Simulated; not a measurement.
Run report: Nb3As, single-point calculation (part 1 of 2)

Nb3As (P4₂/n, 32 atoms in the cell), computed with DFT PBE, scalar-relativistic, plane waves, PAW, no spin polarisation.

The structure derives from a Materials Project entry. It belongs to a series of runs on one base structure; here: the relaxed cell repeated 1 times, on the trajectory's mesh.

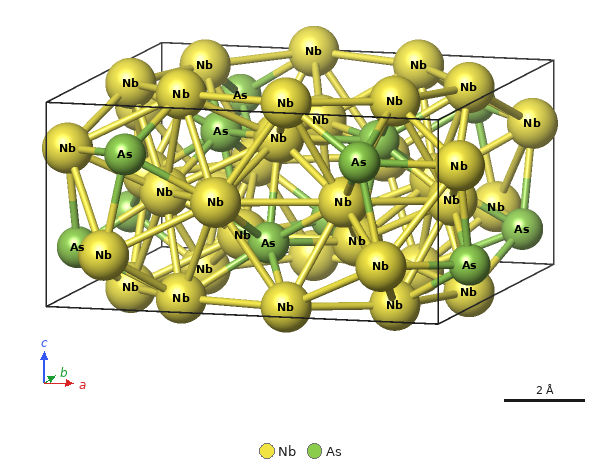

Figure 1. The input geometry (ball-and-stick view of the cell of the calculation, seen slightly off an axis). An atom can appear more than once, as a periodic image.

Input file:
```yaml
crystal:
  lattice:
    - [10.3400061264, 0.0, 0.0]
    - [0.0, 10.3400061264, 0.0]
    - [0.0, 0.0, 5.2290228112]
  atoms:
    - { symbol: Nb, position: [0.915410615, 0.4068596566, 0.4797065822] }
    - { symbol: Nb, position: [0.0931403434, 0.415410615, 0.9797065822] }
    - { symbol: Nb, position: [0.9068596566, 0.584589385, 0.9797065822] }
    - { symbol: Nb, position: [0.084589385, 0.5931403434, 0.4797065822] }
    - { symbol: Nb, position: [0.584589385, 0.0931403434, 0.0202934178] }
    - { symbol: Nb, position: [0.4068596566, 0.084589385, 0.5202934178] }
    - { symbol: Nb, position: [0.5931403434, 0.915410615, 0.5202934178] }
    - { symbol: Nb, position: [0.415410615, 0.9068596566, 0.0202934178] }
    - { symbol: Nb, position: [0.850781773, 0.0101161681, 0.2669301001] }
    - { symbol: Nb, position: [0.4898838319, 0.350781773, 0.7669301001] }
    - { symbol: Nb, position: [0.5101161681, 0.649218227, 0.7669301001] }
    - { symbol: Nb, position: [0.149218227, 0.9898838319, 0.2669301001] }
    - { symbol: Nb, position: [0.649218227, 0.4898838319, 0.2330698999] }
    - { symbol: Nb, position: [0.0101161681, 0.149218227, 0.7330698999] }
    - { symbol: Nb, position: [0.9898838319, 0.850781773, 0.7330698999] }
    - { symbol: Nb, position: [0.350781773, 0.5101161681, 0.2330698999] }
    - { symbol: Nb, position: [0.8046457497, 0.2868863043, 0.9914547662] }
    - { symbol: Nb, position: [0.2131136957, 0.3046457497, 0.4914547662] }
    - { symbol: Nb, position: [0.7868863043, 0.6953542503, 0.4914547662] }
    - { symbol: Nb, position: [0.1953542503, 0.7131136957, 0.9914547662] }
    - { symbol: Nb, position: [0.6953542503, 0.2131136957, 0.5085452338] }
    - { symbol: Nb, position: [0.2868863043, 0.1953542503, 0.0085452338] }
    - { symbol: Nb, position: [0.7131136957, 0.8046457497, 0.0085452338] }
    - { symbol: Nb, position: [0.3046457497, 0.7868863043, 0.5085452338] }
    - { symbol: As, position: [0.7934359444, 0.0191764733, 0.7681957406] }
    - { symbol: As, position: [0.4808235267, 0.2934359444, 0.2681957406] }
    - { symbol: As, position: [0.5191764733, 0.7065640556, 0.2681957406] }
    - { symbol: As, position: [0.2065640556, 0.9808235267, 0.7681957406] }
    - { symbol: As, position: [0.7065640556, 0.4808235267, 0.7318042594] }
    - { symbol: As, position: [0.0191764733, 0.2065640556, 0.2318042594] }
    - { symbol: As, position: [0.9808235267, 0.7934359444, 0.2318042594] }
    - { symbol: As, position: [0.2934359444, 0.5191764733, 0.7318042594] }
  symmetry: { detect: false }
basis:
  ecutwfc: 420
kpoints:
  mp_grid: { grid: [2, 2, 4], shift: [0.5, 0.5, 0.5] }
hamiltonian:
  xc: pbe
scf:
  occupations: { method: gaussian, width: 0.1 }
output:
  forces: true
  stress: true
  eigenvalues: true
```

Hardware: 4 threads of Intel Xeon @ 2.50GHz (Skylake/Cascade Lake), 189 GiB of memory available, shared host.

Launched with:
```bash
dft run input.yaml --threads 4 --pin off --max-ram 9216MiB --backend cpu --events-out ev --progress --plain --runs-dir out
```

Log:
```
Engine: dft, x86_64-unknown-linux-gnu
Pseudopotentials: kind: paw
Pseudopotential: Nb, paw, valence charge 13, recommended cutoff 420 eV (normal), Nb.paw
Pseudopotential: As, paw, valence charge 15, recommended cutoff 420 eV (normal), As.paw
Functional definition: PBE
  parameter kappa = 0.804
  parameter beta = 0.06672455060314922
  exchange = pbe_x(kappa = kappa, mu = beta*pi^2/3)
  correlation = pbe_c(beta = beta)
Crystal: 32 atoms, lattice volume = 559.065 Å³
Basis set: ecut = 420 eV, 10973 PW (Γ), exchange–correlation on 144×144×72 points (8 copies of the dense FFT grid, shifted against one another)
Bands: 260, of which v1, the nominal top of the filled ones, is band 216 counted from 1 (215 counted from 0)
Symmetry: 1 space group operations
k-points: 8 of 16 (time reversal used)
Non-local potential: Nb, projectors of the file, l = 0: 3, l = 1: 2, l = 2: 2, l = 3: 1
Non-local potential: As, projectors of the file, l = 0: 2, l = 1: 2, l = 2: 3, l = 3: 1
PAW form: soft (Blöchl's): semilocal exchange-correlation on the pseudo side does not see the compensation charge
PAW one-centre angular grid: Nb, 590 points (default); XC on 64 Gauss nodes
PAW one-centre angular grid: As, 590 points (default); XC on 64 Gauss nodes
Initial density: superposition of atomic densities (neutral atoms: chi_scale 0, normalization atom), corrected by the library's trained network
Initial wavefunctions: pseudopotential atomic-orbital guess
Functional: x = pbe(κ = 0.804, μ = 0.2195149727645171), c = pbe(β = 0.06672455060314922)
SCF iter   1: F=—  HF=-148117.966731 eV  |F-HF|=—  |Δ(HF+E_count)|=         —  Δρ=5.58e-3  dr2=4.62e-1  ethr=1.77e-3  ⟨swp⟩=5.0  Hψ=7394  notcnv=0
preconditioner: auto → Resta (q_TF=auto, 2.614 Å⁻¹)  ε∞=15.3  [insulator: Δε(μ)=0.101 eV  Ē_g=5.252 eV  σ=0.100 eV  W_gap=0.52  n_scr=168 (ndim 8)  ℏωp=19.9 eV  f_vac=0.000  D(μ)=16.26/eV (n_scr^D=118)  ε∞_Penn≈15.3]
SCF iter   2: F=—  HF=-148117.920880 eV  |F-HF|=—  |Δ(HF+E_count)|=   4.59e-2  Δρ=2.84e-3  dr2=9.39e-2  ethr=1.07e-4  ⟨swp⟩=1.0  Hψ=2392  notcnv=0
SCF iter   3: F=—  HF=-148117.910734 eV  |F-HF|=—  |Δ(HF+E_count)|=   1.01e-2  Δρ=5.48e-4  dr2=1.56e-3  ethr=2.17e-5  ⟨swp⟩=2.0  Hψ=2196  notcnv=0
automatic band count: iteration 3 solves 250 bands in place of 260: the levels show a gap, and the empty bands left out lie too high to hold charge; the band table lists the bands solved (type scf.n_extra_bands for more)
SCF iter   4: F=—  HF=-148117.910662 eV  |F-HF|=—  |Δ(HF+E_count)|=   7.22e-5  Δρ=1.42e-4  dr2=1.74e-4  ethr=3.60e-7  ⟨swp⟩=2.0  Hψ=3352  notcnv=0
SCF iter   5: F=—  HF=-148117.910379 eV  |F-HF|=—  |Δ(HF+E_count)|=   2.83e-4  Δρ=5.82e-5  dr2=1.36e-5  ethr=4.03e-8  ⟨swp⟩=2.0  Hψ=3352  notcnv=0
SCF iter   6: F=—  HF=-148117.911070 eV  |F-HF|=—  |Δ(HF+E_count)|=   6.91e-4  Δρ=1.21e-5  dr2=1.15e-6  ethr=3.15e-9  ⟨swp⟩=3.0  Hψ=3784  notcnv=0
SCF iter   7: F=-148117.911070 eV  HF=-148117.911070 eV  |F-HF|=3.81e-9  |Δ(HF+E_count)|=   1.94e-7  Δρ=2.51e-6  dr2=3.25e-8  ethr=2.31e-11  ⟨swp⟩=9.0  Hψ=7176  notcnv=0
SCF 1 converged in 7 iterations: F = -148117.911070 eV  dr2 = 3.25e-8
  greatest PAW one-centre occupation: 0.999 electrons in one spin orbital (limit 2), on the As atom at site 25 (counted from 0), in its partial waves of l = 2
SCF converged after 7 iterations
Free energy (F): -148117.911070 eV
Harris-Foulkes:  -148117.911070 eV  (|F-HF|=3.81e-9)
Internal energy: -148117.822299 eV  (E = F + TS)
E sigma→0 (E₀):  -148117.866684 eV
Entropy (-TS):   -0.088771 eV (-2.774 meV/atom)
Fermi energy:    17.697472 eV
--- Per-component energies (eV) ---
  E_band       = -2895.987144
  E_kinetic    = 10304.414321
  E_local      = -28428.514129  (includes V_loc(G=0)·N_el)
  E_nonlocal   = -2488.187975
  E_hartree    = 12108.367855
  E_xc         = -4857.351164
  E_vxc        = -5760.977515  (∫ρ·V_xc dr)
  E_paw        = -88453.248201  (= ΣΔE_a)
  E_vpaw       = -739.452430  (= ΣTr[D̂ρ^β])
  E_aug_tail   = 0.000237  (compensation charges beyond the density's cutoff)
  E_ewald      = -46303.303242
  E_smearing   = -0.088771  (= −TS)
  E_closure    = -0.000000  (closes the sum)
  Σ components = -148117.911070   (vs F -148117.911070, Δ=0.00e0)
--- Forces (eV/Å), atoms counted from 1 ---
  atom   1  Nb    -0.00233442     0.00461743     0.01586837
  atom   2  Nb    -0.00461686    -0.00233506     0.01586855
  atom   3  Nb     0.00461905     0.00233392     0.01586849
  atom   4  Nb     0.00233603    -0.00461736     0.01586854
  atom   5  Nb     0.00233288    -0.00461884    -0.01586856
  atom   6  Nb     0.00461795     0.00233445    -0.01586856
  atom   7  Nb    -0.00462006    -0.00233261    -0.01586856
  atom   8  Nb    -0.00233402     0.00461970    -0.01586846
  atom   9  Nb     0.01381239     0.02940545     0.00127371
  atom  10  Nb    -0.02940548     0.01381172     0.00127377
  atom  11  Nb     0.02940368    -0.01381262     0.00127404
  atom  12  Nb    -0.01381122    -0.02940427     0.00127365
  atom  13  Nb    -0.01381358    -0.02940501    -0.00127387
  atom  14  Nb     0.02940550    -0.01381290    -0.00127351
  atom  15  Nb    -0.02940387     0.01381326    -0.00127411
  atom  16  Nb     0.01381251     0.02940457    -0.00127399
  atom  17  Nb    -0.00094450     0.06421509    -0.01309380
  atom  18  Nb    -0.06421483    -0.00094498    -0.01309364
  atom  19  Nb     0.06421566     0.00094385    -0.01309394
  atom  20  Nb     0.00094506    -0.06421562    -0.01309348
  atom  21  Nb     0.00094280    -0.06421680     0.01309417
  atom  22  Nb     0.06421625     0.00094343     0.01309380
  atom  23  Nb    -0.06421697    -0.00094304     0.01309420
  atom  24  Nb    -0.00094360     0.06421645     0.01309376
  atom  25  As    -0.01012003     0.00592930     0.01585341
  atom  26  As    -0.00592876    -0.01011987     0.01585345
  atom  27  As     0.00593040     0.01011999     0.01585343
  atom  28  As     0.01011971    -0.00592995     0.01585324
  atom  29  As     0.01012133    -0.00592906    -0.01585341
  atom  30  As     0.00592882     0.01012102    -0.01585337
  atom  31  As    -0.00593049    -0.01012125    -0.01585333
  atom  32  As    -0.01012099     0.00592967    -0.01585337
  max |Σ_I F_I| component: 6.05e-7 eV/Å
--- Stress (GPa, compression-positive) ---
        0.060637       0.000000       0.000000
        0.000000       0.060637       0.000000
        0.000000       0.000000       0.101908
  P = ⅓ Tr σ = 0.0744 GPa (0.744 kbar)
--- Band table (eV; the first three rows and the last of 8) ---
  k-point 0: bands = ["-37.2930", "-37.2834", "-37.2580", "-37.2545", "-37.2519", "-37.2506", "-37.2473", "-37.2434", "-37.1400", "-37.1356", "-37.1342", "-37.1328", "-37.0681", "-37.0673", "-37.0661", "-37.0639", "-37.0322", "-37.0280", "-36.9887", "-36.9874", "-36.8747", "-36.8729", "-36.8727", "-36.8710", "-18.3564", "-18.3559", "-18.3550", "-18.3547", "-18.3543", "-18.3543", "-18.3539", "-18.3535", "-18.3500", "-18.3496", "-18.3494", "-18.3490", "-18.3488", "-18.3486", "-18.3482", "-18.3480",
      "-18.3419", "-18.3416", "-18.3416", "-18.3412", "-18.3408", "-18.3407", "-18.3406", "-18.3404", "-18.3297", "-18.3288", "-18.3277", "-18.3273", "-18.3268", "-18.3267", "-18.3264", "-18.3258", "-18.3215", "-18.3209", "-18.3198", "-18.3195", "-18.3192", "-18.3191", "-18.3190", "-18.3186", "-13.7249", "-13.7134", "-13.6952", "-13.6694", "-13.6621", "-13.6341", "-13.6269", "-13.6157", "-13.5933", "-13.5846", "-13.5706", "-13.5639", "-13.5610", "-13.5553", "-13.5298", "-13.5229",
      "-13.5020", "-13.4937", "-13.4879", "-13.4786", "-13.4589", "-13.4453", "-13.4359", "-13.4117", "-13.3998", "-13.3839", "-13.3801", "-13.3565", "-13.3368", "-13.3287", "-13.3142", "-13.2914", "-13.2858", "-13.2589", "-13.2481", "-13.2236", "-13.2143", "-13.1795", "-13.1736", "-13.1596", "-13.1511", "-13.1406", "-13.1175", "-13.1093", "-13.1049", "-13.0802", "-13.0772", "-13.0714", "-13.0552", "-13.0423", "-13.0350", "-13.0320", "-13.0175", "-12.9974", "-12.9841", "-12.9818",
      "-12.9537", "-12.9484", "-12.9225", "-12.9024", "-12.8940", "-12.8629", "-12.8589", "-12.8208", "-12.7886", "-12.7672", "-12.7597", "-12.7461", "-12.5037", "-12.4847", "-12.4842", "-12.4656", "5.0682", "5.3527", "5.4678", "5.6122", "5.7507", "5.7548", "5.8009", "5.9595", "11.8976", "12.0061", "12.0318", "12.1921", "12.2536", "12.3704", "12.4172", "12.5654", "12.6798", "12.7431", "12.9306", "12.9707", "13.0861", "13.1373", "13.2403", "13.3388",
      "13.4111", "13.5291", "13.6336", "13.6663", "13.7749", "13.8556", "13.9778", "14.0084", "14.4460", "14.7272", "14.8484", "14.9382", "14.9709", "15.0682", "15.0749", "15.0867", "15.2231", "15.2590", "15.3171", "15.3808", "15.4646", "15.5096", "15.5111", "15.6230", "15.6574", "15.6702", "15.7027", "15.7354", "15.7938", "15.8783", "15.9004", "15.9825", "16.0311", "16.0783", "16.0972", "16.2391", "16.2599", "16.3581", "16.4543", "16.4750",
      "16.5352", "16.5482", "16.6627", "16.8127", "16.8346", "16.8591", "16.9171", "17.0043", "17.1067", "17.1989", "17.3276", "17.3727", "17.4370", "17.5145", "17.5794", "17.6351", "17.7374", "17.8078", "17.8914", "17.9785", "18.1198", "18.1752", "18.2350", "18.3462", "18.4192", "18.4856", "18.6449", "18.6820", "18.7507", "18.8473", "18.8926", "18.9908", "19.0501", "19.1055", "19.1642", "19.2220", "19.2925", "19.3381", "19.4165", "19.4480",
      "19.5137", "19.6507", "19.6839", "19.7276", "19.7473", "19.8473", "19.8982", "19.9628", "19.9853", "20.1101"]
```

Time and hardware: the PBE single point behind this (32 atoms in its input) needed 65 s on 4 threads of Intel Xeon at 2.5 GHz (Skylake/Cascade Lake). The machine was shared, and the program was a development build.
